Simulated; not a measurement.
# Optical response of a layer of SiF4 (model structure)

A sheet has no bulk dielectric constant, so the results for SiF4 (model structure) are given per area. The structure is a model built here, which may or may not match a known phase.

Main program and level: unnamed code; DFT, PBE, plane-wave PAW, default files, scalar-relativistic, independent-particle optical response without local fields.

## (1) Starting point

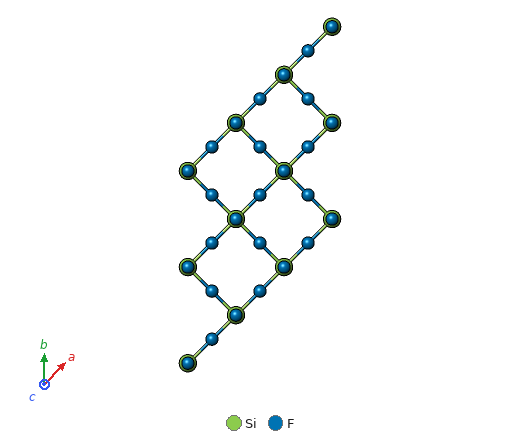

The cell as given, from above (silicon green, fluorine blue). 3×2×1 cells are drawn. Some periodic images of atoms are drawn too.

The cell holds 5 atoms: 1 Si and 4 F. Cell: a = 3.772 Å, b = 5.334 Å, c = 30.801 Å, α = 90.0°, β = 90.0°, γ = 45.0°. All Sn replaced by Si in a single layer of SnF4. Vacuum lies along c. The height across the vacuum is the one that the program set for its solve, not the one typed.

Structure file:

```cif
data_structure
_symmetry_space_group_name_H-M 'P 1'
_symmetry_Int_Tables_number 1
_cell_length_a 3.7719
_cell_length_b 5.3343
_cell_length_c 30.8014
_cell_angle_alpha 90.000
_cell_angle_beta 90.000
_cell_angle_gamma 45.000
_cell_volume 438.22
loop_
_atom_site_label
_atom_site_type_symbol
_atom_site_fract_x
_atom_site_fract_y
_atom_site_fract_z
_atom_site_occupancy
Si1 Si 0.00000 0.00000 0.32075 1
F2 F 0.50000 0.50000 0.32075 1
F3 F 0.50000 0.00000 0.32075 1
F4 F 0.00000 0.00000 0.37757 1
F5 F 0.00000 0.00000 0.26392 1
```

## (2) Relaxation

Spectra hang on bond lengths, so the cell is first brought to its minimum.

This step: DFT, PBE, plane-wave PAW, default files, scalar-relativistic, relaxation.

File input.yaml:

```yaml
crystal:
  lattice:
    - [3.77190736, 0.0, 0.0]
    - [3.77190736, 3.77190736, 0.0]
    - [0.0, 0.0, 19.75882]
  atoms:
    - { symbol: Si, position: [0.0, 0.0, 0.5] }
    - { symbol: F, position: [0.5, 0.5, 0.5] }
    - { symbol: F, position: [0.5, 0.0, 0.5] }
    - { symbol: F, position: [0.0, 0.0, 0.58858629] }
    - { symbol: F, position: [0.0, 0.0, 0.41141371] }
  periodic: [true, true, false]
kpoints:
  mp_grid: { grid: [10, 10, 1] }
scf:
  occupations: { method: fermi_dirac, width: 0.05 }
hamiltonian:
  xc: pbe
  pseudopotentials: { kind: paw }
output:
  forces: true
  stress: true
relax:
  f_tol: 0.02
  max_steps: 50
  cell: {}
```

Run with:

```
dft run input.yaml --threads 4 --pin off --max-ram 8192MiB --backend cpu --events-out ev --progress --plain --runs-dir out
```

Numbers of over 12 decimals in the logs are rounded to 6 here.

What it wrote:

```text
Warning: crystal.periodic: the lattice vector that does not repeat stood 0.000° off the slab's normal, 19.759 Å along it as the deck builds it. The run solves the slab on a vector along the normal, 30.801 Å long, with every atom where it was (on the deck's vector they left 16.26 Å outside them, and the widest stretch free of ions among them is 1.75 Å). A fractional position that the run reports is one of the run's ce [...]
crystal.periodic: the lattice vector that does not repeat stood 0.000° off the slab's normal, 19.759 Å along it as the deck builds it. The run solves the slab on a vector along the normal, 30.801 Å long, with every atom where it was (on the deck's vector they left 16.26 Å outside them, and the widest stretch free of ions among them is 1.75 Å). A fractional position that the run reports is one of the run's cell, which [...]
Engine: dft, x86_64-unknown-linux-gnu
Pseudopotentials: kind: paw
Pseudopotential: Si, paw, valence charge 4, recommended cutoff 420 eV (normal), Si.paw
Pseudopotential: F, paw, valence charge 7, recommended cutoff 420 eV (normal), F.paw
Functional definition: PBE
  parameter kappa = 0.804
  parameter beta = 0.066725
  exchange = pbe_x(kappa = kappa, mu = beta*pi^2/3)
  correlation = pbe_c(beta = beta)
Crystal: 5 atoms, lattice volume = 438.221 Å³
Basis set: ecut = 420 eV, 8519 PW (Γ), exchange–correlation on 54×72×432 points (8 copies of the dense FFT grid, shifted against one another)
Bands: 21, of which v1, the nominal top of the filled ones, is band 16 counted from 1 (15 counted from 0)
Symmetry: 16 space group operations
Space group: P4/mmm (ITA 123), of the structure as read, at distance tolerance 7.6e-5 Å
k-points: 21 of 100
Non-local potential: Si, projectors of the file, l = 0: 2, l = 1: 2, l = 2: 2
Non-local potential: F, projectors of the file, l = 0: 2, l = 1: 2, l = 2: 1
PAW form: soft (Blöchl's): semilocal exchange-correlation on the pseudo side does not see the compensation charge
PAW one-centre angular grid: Si, 110 points (default); XC on 64 Gauss nodes
PAW one-centre angular grid: F, 110 points (default); XC on 64 Gauss nodes
Initial density: superposition of atomic densities (neutral atoms: chi_scale 0, normalization atom), corrected by the library's trained network
Initial wavefunctions: pseudopotential atomic-orbital guess
Functional: x = pbe(κ = 0.804, μ = 0.219515), c = pbe(β = 0.066725)
SCF iter   1: F=—  HF=-3871.932096 eV  |F-HF|=—  |Δ(HF+E_count)|=         —  Δρ=1.07e-3  dr2=2.28e-3  ethr=1.77e-3  ⟨swp⟩=9.5  Hψ=3214  notcnv=0
preconditioner: auto → Resta (q_TF=auto, 1.764 Å⁻¹)  ε∞=1.3  [insulator: Δε(μ)=4.454 eV  Ē_g=17.207 eV  σ=0.050 eV  W_gap=1.00  n_scr=36 (ndim 8)  ℏωp=10.0 eV  f_vac=0.829  D(μ)=0.00/eV (n_scr^D=0)  ε∞_Penn≈1.3  vacuum switching on, ρ_ref=2.1e-2 e/Å³]
SCF iter   2: F=—  HF=-3871.932964 eV  |F-HF|=—  |Δ(HF+E_count)|=   8.68e-4  Δρ=6.88e-4  dr2=8.72e-4  ethr=7.13e-6  ⟨swp⟩=3.6  Hψ=1316  notcnv=0  defer=20
SCF iter   3: F=—  HF=-3871.933394 eV  |F-HF|=—  |Δ(HF+E_count)|=   4.29e-4  Δρ=3.03e-4  dr2=1.90e-4  ethr=2.73e-6  ⟨swp⟩=2.4  Hψ=819  notcnv=0  defer=20
SCF iter   4: F=—  HF=-3871.933657 eV  |F-HF|=—  |Δ(HF+E_count)|=   2.63e-4  Δρ=9.23e-5  dr2=1.65e-5  ethr=5.94e-7  ⟨swp⟩=3.2  Hψ=813  notcnv=0  defer=20
SCF iter   5: F=—  HF=-3871.933843 eV  |F-HF|=—  |Δ(HF+E_count)|=   1.86e-4  Δρ=1.62e-5  dr2=5.35e-7  ethr=5.15e-8  ⟨swp⟩=2.7  Hψ=912  notcnv=0  defer=21
SCF iter   6: F=-3871.933845 eV  HF=-3871.933845 eV  |F-HF|=7.71e-8  |Δ(HF+E_count)|=   1.54e-6  Δρ=4.35e-6  dr2=4.01e-8  ethr=3.13e-10  ⟨swp⟩=6.9  Hψ=2124  notcnv=0
SCF 1 converged in 6 iterations: F = -3871.933845 eV  dr2 = 4.01e-8
  greatest PAW one-centre occupation: 0.932 electrons in one spin orbital (limit 2), on the F atom at site 4 (counted from 0), in its partial waves of l = 0
relax step   1: F+E_penalty+E_count = -3871.93384505 eV  Δ(F+E_penalty+E_count) = +0.000e0 eV  max|allowed force component| = 3.778e0 eV/Å  Δτ_max = 0.0000 Å  P = -5.361 N/m  Ω = 438.221 Å³  fix = [c, alpha, beta]  reactions: c +0.000 N/m  (6 SCF iters, dr2 threshold 1.00e-7 eV, accepted)
Crystal: 5 atoms, lattice volume = 424.506 Å³
Basis set: ecut = 420 eV, 8319 PW (Γ), exchange–correlation on 54×72×432 points (8 copies of the dense FFT grid, shifted against one another)
Initial density: handed on by an earlier stage of this run
Initial wavefunctions: those handed on with the density
iter 1 solved again at ethr=2.68e-4 eV; its pass at ethr=3.10e-3 eV (dr2=8.58e-2 eV) is discarded
SCF iter   1: F=—  HF=-3872.544337 eV  |F-HF|=—  |Δ(HF+E_count)|=         —  Δρ=7.88e-3  dr2=8.62e-2  ethr=2.68e-4  ⟨swp⟩=2.2  Hψ=2928  notcnv=0
preconditioner: auto → Resta (q_TF=auto, 1.773 Å⁻¹)  ε∞=1.3  [insulator: Δε(μ)=5.337 eV  Ē_g=17.918 eV  σ=0.050 eV  W_gap=1.00  n_scr=36 (ndim 8)  ℏωp=10.2 eV  f_vac=0.830  D(μ)=0.00/eV (n_scr^D=0)  ε∞_Penn≈1.3  vacuum switching on, ρ_ref=2.3e-2 e/Å³]
SCF iter   2: F=—  HF=-3872.518813 eV  |F-HF|=—  |Δ(HF+E_count)|=   2.55e-2  Δρ=3.03e-3  dr2=8.83e-3  ethr=2.68e-4  ⟨swp⟩=3.4  Hψ=929  notcnv=0
SCF iter   3: F=—  HF=-3872.519632 eV  |F-HF|=—  |Δ(HF+E_count)|=   8.19e-4  Δρ=1.37e-3  dr2=2.95e-3  ethr=2.76e-5  ⟨swp⟩=3.1  Hψ=944  notcnv=0
SCF iter   4: F=—  HF=-3872.519307 eV  |F-HF|=—  |Δ(HF+E_count)|=   3.25e-4  Δρ=5.36e-4  dr2=2.15e-4  ethr=9.21e-6  ⟨swp⟩=2.3  Hψ=763  notcnv=0
SCF iter   5: F=—  HF=-3872.519551 eV  |F-HF|=—  |Δ(HF+E_count)|=   2.43e-4  Δρ=1.60e-4  dr2=4.29e-5  ethr=6.73e-7  ⟨swp⟩=3.2  Hψ=1000  notcnv=0  defer=1
SCF iter   6: F=-3872.519546 eV  HF=-3872.519546 eV  |F-HF|=3.66e-8  |Δ(HF+E_count)|=   4.47e-6  Δρ=2.16e-5  dr2=4.32e-7  ethr=1.56e-9  ⟨swp⟩=6.0  Hψ=2665  notcnv=0
SCF 2 converged in 6 iterations: F = -3872.519546 eV  dr2 = 4.32e-7
relax step   2: F+E_penalty+E_count = -3872.51954621 eV  Δ(F+E_penalty+E_count) = -5.857e-1 eV  max|allowed force component| = 2.530e0 eV/Å  Δτ_max = 0.0703 Å  P = -3.583 N/m  Ω = 424.506 Å³  energy of the carried Pulay correction = +1.035e-2 eV  fix = [c, alpha, beta]  reactions: c +0.000 N/m  (6 SCF iters, dr2 threshold 5.00e-7 eV, accepted)
Crystal: 5 atoms, lattice volume = 412.682 Å³
Basis set: ecut = 420 eV, 8071 PW (Γ), exchange–correlation on 54×72×432 points (8 copies of the dense FFT grid, shifted against one another)
iter 1 solved again at ethr=2.98e-4 eV; its pass at ethr=3.10e-3 eV (dr2=9.55e-2 eV) is discarded
SCF iter   1: F=—  HF=-3872.855781 eV  |F-HF|=—  |Δ(HF+E_count)|=         —  Δρ=7.61e-3  dr2=9.61e-2  ethr=2.98e-4  ⟨swp⟩=2.1  Hψ=2852  notcnv=0
preconditioner: auto → Resta (q_TF=auto, 1.782 Å⁻¹)  ε∞=1.3  [insulator: Δε(μ)=6.294 eV  Ē_g=18.470 eV  σ=0.050 eV  W_gap=1.00  n_scr=36 (ndim 8)  ℏωp=10.3 eV  f_vac=0.832  D(μ)=0.00/eV (n_scr^D=0)  ε∞_Penn≈1.3  vacuum switching on, ρ_ref=2.5e-2 e/Å³]
SCF iter   2: F=—  HF=-3872.822924 eV  |F-HF|=—  |Δ(HF+E_count)|=   3.29e-2  Δρ=2.77e-3  dr2=8.26e-3  ethr=2.98e-4  ⟨swp⟩=3.3  Hψ=963  notcnv=0  defer=1
SCF iter   3: F=—  HF=-3872.822732 eV  |F-HF|=—  |Δ(HF+E_count)|=   1.91e-4  Δρ=1.19e-3  dr2=2.05e-3  ethr=2.58e-5  ⟨swp⟩=3.3  Hψ=989  notcnv=0  defer=1
SCF iter   4: F=—  HF=-3872.822504 eV  |F-HF|=—  |Δ(HF+E_count)|=   2.28e-4  Δρ=4.67e-4  dr2=1.55e-4  ethr=6.41e-6  ⟨swp⟩=2.1  Hψ=748  notcnv=0  defer=1
SCF iter   5: F=—  HF=-3872.822690 eV  |F-HF|=—  |Δ(HF+E_count)|=   1.85e-4  Δρ=1.42e-4  dr2=3.30e-5  ethr=4.85e-7  ⟨swp⟩=3.1  Hψ=976  notcnv=0  defer=1
SCF iter   6: F=-3872.822685 eV  HF=-3872.822685 eV  |F-HF|=5.19e-8  |Δ(HF+E_count)|=   4.24e-6  Δρ=1.76e-5  dr2=3.06e-7  ethr=1.56e-9  ⟨swp⟩=5.9  Hψ=2664  notcnv=0
SCF 3 converged in 6 iterations: F = -3872.822685 eV  dr2 = 3.06e-7
  greatest PAW one-centre occupation: 0.933 electrons in one spin orbital (limit 2), on the F atom at site 4 (counted from 0), in its partial waves of l = 0
relax step   3: F+E_penalty+E_count = -3872.82268538 eV  Δ(F+E_penalty+E_count) = -3.031e-1 eV  max|allowed force component| = 6.176e-1 eV/Å  Δτ_max = 0.0705 Å  P = -1.574 N/m  Ω = 412.682 Å³  energy of the carried Pulay correction = +1.954e-2 eV  fix = [c, alpha, beta]  reactions: c +0.000 N/m  (6 SCF iters, dr2 threshold 5.00e-7 eV, accepted)
[...]
relax step   4: F+E_penalty+E_count = -3872.85473138 eV  Δ(F+E_penalty+E_count) = -3.205e-2 eV  max|allowed force component| = 2.301e-1 eV/Å  Δτ_max = 0.0222 Å  P = -0.020 N/m  Ω = 403.294 Å³  energy of the carried Pulay correction = +2.702e-2 eV  fix = [c, alpha, beta]  reactions: c +0.000 N/m  (6 SCF iters, dr2 threshold 5.00e-7 eV, accepted)
[...]
relax step   5: F+E_penalty+E_count = -3872.85694255 eV  Δ(F+E_penalty+E_count) = -2.211e-3 eV  max|allowed force component| = 5.177e-3 eV/Å  Δτ_max = 0.0069 Å  P = +0.028 N/m  Ω = 402.463 Å³  energy of the carried Pulay correction = +2.769e-2 eV  fix = [c, alpha, beta]  reactions: c +0.000 N/m  (5 SCF iters, dr2 threshold 5.00e-7 eV, accepted)
[...]
relax step   6: F+E_penalty+E_count = -3872.84344828 eV  Δ(F+E_penalty+E_count) = +1.349e-2 eV  max|allowed force component| = 8.777e-3 eV/Å  Δτ_max = 0.0000 Å  P = -0.302 N/m  Ω = 402.463 Å³  fix = [c, alpha, beta]  reactions: c +0.000 N/m  stress off target by 3.02e-1 N/m on what of the cell is left free  SCF on the basis re-selected at this cell (its energy is not comparable with the rows above)  (7 SCF iters)
[...]
relax step   7: F+E_penalty+E_count = -3872.84550280 eV  Δ(F+E_penalty+E_count) = -2.055e-3 eV  max|allowed force component| = 1.072e-3 eV/Å  Δτ_max = 0.0004 Å  P = +0.006 N/m  Ω = 400.503 Å³  energy of the carried Pulay correction = +1.467e-3 eV  fix = [c, alpha, beta]  reactions: c +0.000 N/m  (6 SCF iters, dr2 threshold 1.25e-7 eV, accepted)
iter 1 solved again at ethr=3.21e-7 eV; its pass at ethr=3.10e-3 eV (dr2=1.03e-4 eV) is discarded
SCF iter   1: F=—  HF=-3872.844362 eV  |F-HF|=—  |Δ(HF+E_count)|=         —  Δρ=2.16e-5  dr2=2.52e-7  ethr=3.21e-7  ⟨swp⟩=4.8  Hψ=5002  notcnv=0
preconditioner: auto → Resta (q_TF=auto, 1.791 Å⁻¹)  ε∞=1.3  [insulator: Δε(μ)=6.788 eV  Ē_g=18.664 eV  σ=0.050 eV  W_gap=1.00  n_scr=36 (ndim 8)  ℏωp=10.5 eV  f_vac=0.833  D(μ)=0.00/eV (n_scr^D=0)  ε∞_Penn≈1.3  vacuum switching on, ρ_ref=2.5e-2 e/Å³]
SCF iter   2: F=—  HF=-3872.844183 eV  |F-HF|=—  |Δ(HF+E_count)|=   1.79e-4  Δρ=9.37e-6  dr2=6.40e-8  ethr=7.86e-10  ⟨swp⟩=3.5  Hψ=1090  notcnv=0
SCF iter   3: F=—  HF=-3872.844183 eV  |F-HF|=—  |Δ(HF+E_count)|=   4.35e-8  Δρ=3.71e-6  dr2=1.39e-8  ethr=2.00e-10  ⟨swp⟩=2.3  Hψ=761  notcnv=0
SCF iter   4: F=—  HF=-3872.844183 eV  |F-HF|=—  |Δ(HF+E_count)|=   1.01e-9  Δρ=6.45e-7  dr2=9.02e-10  ethr=4.36e-11  ⟨swp⟩=2.8  Hψ=872  notcnv=0
SCF iter   5: F=—  HF=-3872.844183 eV  |F-HF|=—  |Δ(HF+E_count)|=  1.25e-10  Δρ=1.88e-7  dr2=3.72e-11  ethr=2.82e-12  ⟨swp⟩=2.8  Hψ=834  notcnv=0
SCF iter   6: F=-3872.844183 eV  HF=-3872.844183 eV  |F-HF|=2.55e-11  |Δ(HF+E_count)|=  3.59e-11  Δρ=7.46e-8  dr2=5.74e-12  ethr=1.00e-12  ⟨swp⟩=8.5  Hψ=2633  notcnv=0
SCF 8 converged in 6 iterations: F = -3872.844183 eV  dr2 = 5.74e-12
relax step   8: F+E_penalty+E_count = -3872.84418287 eV  Δ(F+E_penalty+E_count) = +1.320e-3 eV  max|allowed force component| = 1.359e-3 eV/Å  Δτ_max = 0.0000 Å  P = -0.015 N/m  Ω = 400.503 Å³  fix = [c, alpha, beta]  reactions: c +0.000 N/m  stress off target by 1.46e-2 N/m on what of the cell is left free  SCF on the basis re-selected at this cell (its energy is not comparable with the rows above)  (6 SCF iters)
basis re-selected at this cell: Δ(F+E_penalty+E_count) = +1.320e-3 eV, ΔP = -0.020 N/m vs the last step (what re-selecting the basis moved, of the pressure what is left beyond the Pulay correction that the steps carried, after the strain that the cell walked since its last selection, with what the two solves' SCF thresholds leave and, on support functions, any second-order correction that the steps lacked; it is no m [...]
SCF converged after 6 iterations
Free energy (F): -3872.844183 eV
Harris-Foulkes:  -3872.844183 eV  (|F-HF|=2.55e-11)
Internal energy: -3872.844183 eV  (E = F + TS)
E sigma→0 (E₀):  -3872.844183 eV
Fermi energy:    -7.181044 eV
--- Per-component energies (eV) ---
  E_band       = -576.544752
  E_kinetic    = 875.087160
  E_local      = -48432.123868  (includes V_loc(G=0)·N_el)
  E_nonlocal   = 314.878784
  E_hartree    = 23695.050187
  E_xc         = -374.208951
  E_vxc        = -456.052578  (∫ρ·V_xc dr)
  E_paw        = -1316.153897  (= ΣΔE_a)
  E_vpaw       = -268.442987  (= ΣTr[D̂ρ^β])
  E_aug_tail   = 0.008249  (compensation charges beyond the density's cutoff)
  E_ewald      = 21364.618152
  E_smearing   = -0.000000  (= −TS)
  E_closure    = -0.000000  (closes the sum)
  Σ components = -3872.844183   (vs F -3872.844183, Δ=0.00e0)
--- Forces (eV/Å), atoms counted from 1 ---
  atom   1  Si     0.00000000     0.00000000     0.00000000
  atom   2  F      0.00000000     0.00000000     0.00000000
  atom   3  F     -0.00000000    -0.00000000     0.00000000
  atom   4  F     -0.00000000     0.00000000    -0.00135948
  atom   5  F     -0.00000000     0.00000000     0.00135948
  max |Σ_I F_I| component: 8.14e-28 eV/Å
--- 2D stress c σ (N/m, compression-positive) ---
       -0.014586       0.000000       0.000000
        0.000000      -0.014586       0.000000
        0.000000       0.000000       0.000000
  P = ½ c Tr σ = -0.0146 N/m
--- Relaxed structure (6 steps of the walk, 6 accepted, 2 SCFs on fresh bases) ---
  F+E_penalty+E_count = -3872.84418287 eV   max|allowed force component| = 1.359e-3 eV/Å   (the final SCF, on the basis selected at the relaxed cell)
  cell:  # Å, volume = 400.5029 Å³
    - [3.605930, 0, 0.0]
    - [3.605930, 3.605930, 0.0]
    - [0.0, 0.0, 30.801442]
  atoms:
    - { symbol: Si, position: [0, 0, 0.320745] }
    - { symbol: F, position: [0.5, 0.5, 0.320745] }
    - { symbol: F, position: [0.5, 0, 0.320745] }
    - { symbol: F, position: [0, 0, 0.372519] }
    - { symbol: F, position: [0, 0, 0.268971] }
```

It took 13 s on 4 threads of Intel Xeon 6975P-C (Granite Rapids), shared host; peak memory 0.82 GiB.

With the open boundary the program solves in a cell lengthened to 30.8 Å along the normal; volumes below are of that cell.

Step by step:

```csv
step,energy less that of the first step (eV),largest force component (eV/Å),volume (Å³)
1,0.0000,3.7779,438.22
2,-0.5857,2.5304,424.51
3,-0.8888,0.6176,412.68
4,-0.9209,0.2301,403.29
5,-0.9231,0.0052,402.46
6*,-0.9096,0.0088,402.46
7,-0.9117,0.0011,400.50
8*,-0.9103,0.0014,400.50
```

Relaxation steps marked * repeat the geometry before them on a plane-wave basis chosen anew for their cell, so energy and pressure can jump there.

The run keeps the 16 symmetry operations that it works with, so distortions that break them were not tested.

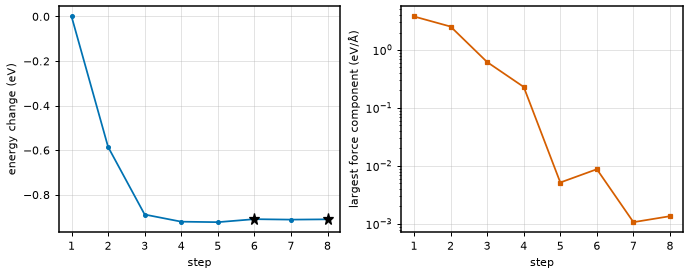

Energy and largest force along the relaxation. Stars mark steps on a basis chosen anew.

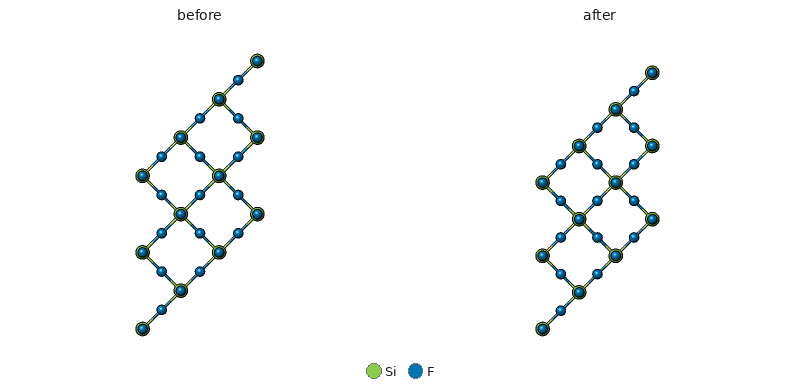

The structure before and after the relaxation, drawn at the same scale.

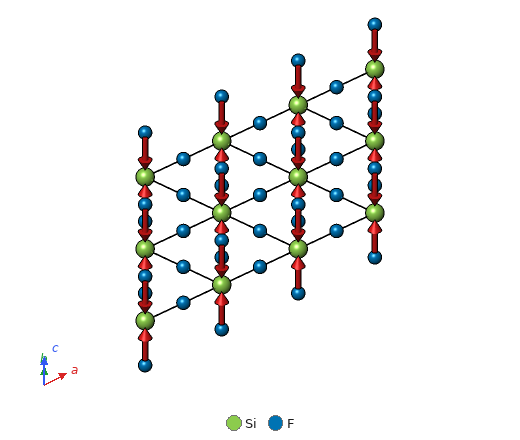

Displacements in the relaxation, exaggerated, measured against the changing cell; the longest in the cell stands for 0.16 Å. 3×2×1 cells are drawn. Some periodic images of atoms are drawn too.

```csv
cell as run,before,after,change
a (Å),3.772,3.606,-4.4 %
b (Å),5.334,5.100,-4.4 %
```

The atoms that moved most (Å, along periodic axes as changes of fractional coordinates times the final cell, across vacuum about the mean position):

```csv
atom,dx,dy,dz,length
F4,0.000,0.000,-0.156,0.156
F5,0.000,0.000,0.156,0.156
```

The relaxed structure:

```xyz
5
Lattice="3.6059 0.0000 0.0000 3.6059 3.6059 0.0000 0.0000 0.0000 30.8014" Properties=species:S:1:pos:R:3
Si    0.0000    0.0000    9.8794
F     3.6059    1.8030    9.8794
F     1.8030    0.0000    9.8794
F     0.0000    0.0000   11.4741
F     0.0000    0.0000    8.2847
```

The relaxation ends with a largest force component of 0.0014 eV/Å.

(Continued in part 2 of 2.)

[Logs are printed without paths, hosts, clocks, repeated set-up lines and the standing remarks that a program may print on its own settings, such as how far it seeks lower states.]

[Hosts, paths, dates, database ids (printed as entryN), source tags and the programs' standing remarks are cut or masked in the printed files.]
